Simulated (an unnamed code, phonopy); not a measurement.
# SiC (Moissanite 3C): energy less the reference against volume, fitted and tested on a withheld row

System: SiC (Moissanite 3C), 1 Si and 1 C in the cell, space group F-43m. From the study “Grüneisen parameters and expansion of SiC (Moissanite 3C, F-43m)”.

Method: DFT LDA, scalar-relativistic, plane waves, PAW (unnamed code). Settings shared by all rows: cutoff 420 eV.

Computed values, one withheld:

```csv
volume (Å³/atom),energy less the reference (meV/atom)
9.8364,6.88
9.9885,?
10.141,0.00
10.293,1.60
10.445,6.25
10.648,16.77
```

Choose a law, fit it, and give the withheld energy less the reference (volume = 9.9885 Å³/atom).

**Law.** Energy against volume follows the Birch–Murnaghan form, which is a polynomial in the Eulerian strain: second order (which fixes B′ at 4), a parabola in t = (V/10.293)^(−2/3) − 1. In symbols, E = c0 + c1 t + c2 t², with energy less the reference in meV/atom.

**Fit.** Least squares on 5 rows gives c0 = 1.6056, c1 = -320.465 and c2 = 16024.9.

```csv
volume (Å³/atom),t,computed,fit,computed − fit
9.8364,0.030712,6.88,6.878,0.002
10.141,0.0099676,0.00,0.003,-0.003
10.293,0,1.60,1.606,-0.006
10.445,-0.0097253,6.25,6.238,0.012
10.648,-0.022352,16.77,16.775,-0.005
```

The slope vanishes at t = 0.009999, so the minimum lies at V = 10.293 × (1 + t)^(−3/2) = 10.14 Å³/atom. There B = V d²E/dV² = (4/9)(1 + t)² (d²E/dt²) / V = 230 GPa.

**Prediction.** At volume = 9.9885 Å³/atom, t = 0.020221, so the law predicts 1.678 meV/atom. The computed value is 1.69 meV/atom, 0.012 above the prediction. The row lies between fitted rows, so this is an interpolation. The miss is 1.8 times the rms residual of the fit, 0.007.

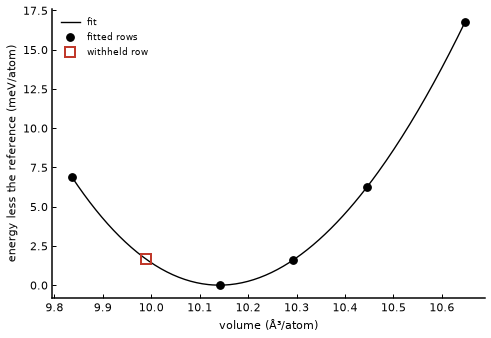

The rows, the fitted law and the withheld row.

Wall times in the study that this comes from, which may hold more runs than are used here (unnamed code, LDA, SiC, 2 atoms, cutoff 420 eV), all on 4 threads of Arm Neoverse V2, shared host:

| run | k-mesh | q-mesh | runs | wall time |
| --- | --- | --- | --- | --- |
| SCF | 8×8×8 | – | 1 | 0.28 s |
| cell relaxation | 10×10×10 | – | 1 | 2.2 s |
| cell relaxation | 12×12×12 | – | 1 | 0.95 s |
| DFPT phonons | 12×12×12 | 4×4×4 | 6 | 48 to 50 s each |
| SCF | 12×12×12 | – | 5 | 0.44 to 0.47 s each |

[Logs are printed without paths, hosts, clocks, repeated set-up lines and the standing remarks that a program may print on its own settings, such as how far it seeks lower states.]

[Hosts, paths, dates, database ids (printed as entryN), source tags and the programs' standing remarks are cut or masked in the printed files.]

[A step with changed settings may run another functional than the one named; its input shows which.]
